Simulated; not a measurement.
# What the image correction does: S_F in YF₃

S on an F site (S_F) in YF₃ (Pnma), in a supercell of 64 atoms. The energies are PBEsol results of an electronic-structure code. The same total energies are turned into formation energies twice: with the image charges screened by the host's static dielectric constant, and with no image correction.

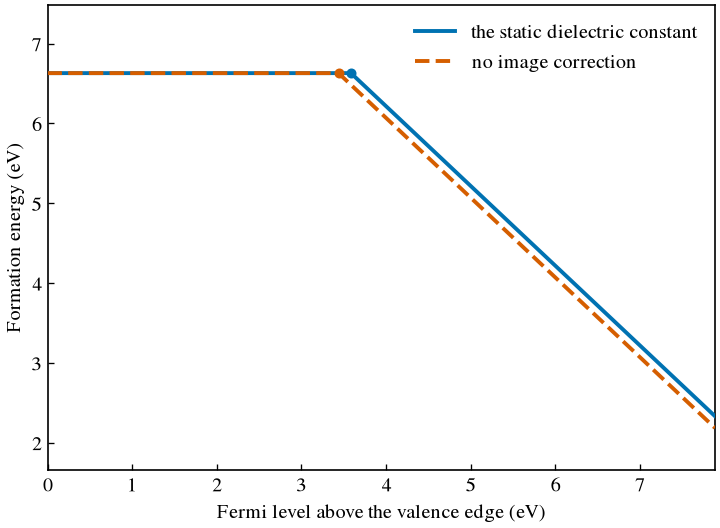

| charge state | static dielectric constant (eV) | no image correction (eV) | difference (eV) |
| --- | --- | --- | --- |
| 0 | 6.63 | 6.63 | 0.00 |
| −1 | 10.22 | 10.07 | −0.15 |

A very large dielectric constant was given, which removes the image correction; the state −1 shifts down by 0.15 eV, while the neutral one stays. ε(0/−1) moves from 3.58 to 3.44 eV above the valence edge. Energies are for the Fermi level at the valence edge, with pure elements as references.

Unless a measurement is named, the values are calculated.

Measured cost of this study's runs, whether or not they are used above, all on 4 threads of Arm Neoverse V2, shared host:

| run | level | formula | atoms | charge | k-mesh | cutoff | runs | wall time |
| --- | --- | --- | --- | --- | --- | --- | --- | --- |
| relaxation of atoms | PBEsol | Y16SF47 | 64 | -1 | 1×1×1 | 420 eV | 1 | 69 s |
| relaxation of atoms | PBEsol, spin-polarised | Y16SF47 | 64 | 0 | 1×1×1 | 420 eV | 1 | 2.1 min |
| relaxation of atoms | PBEsol | YF3 | 32 | 0 | 1×1×2 | 420 eV | 1 | 5.5 s |
| SCF and bands | PBEsol | YF3 | 16 | 0 | 5×4×6 | 420 eV | 2 | 43 to 47 s each |
| SCF, from a saved state | PBEsol | Y16SF47 | 64 | -1 | 2×2×2 | 420 eV | 1 | 57 s |
| SCF, from a saved state | PBEsol, spin-polarised | Y16SF47 | 64 | 0 | 2×2×2 | 420 eV | 1 | 3.5 min |
| SCF and fields at the nuclei, from a saved state | PBEsol, spin-polarised | Y16SF47 | 64 | 0 | 2×2×2 | 420 eV | 1 | 2.5 min |
| SCF | PBEsol | YF3 | 32 | 0 | 2×2×4 | 420 eV | 1 | 7.2 s |
| place-levels (post-processing) | PBEsol | Y16SF47 | 64 | 0 | – | – | 1 | 0.2 s |
| place-levels (post-processing) (altered settings) | PBEsol | Y16SF47 | 64 | 0 | – | – | 1 | 0.2 s |

Each time is that of one step. Some steps read the files of earlier runs, which need not all be listed here.
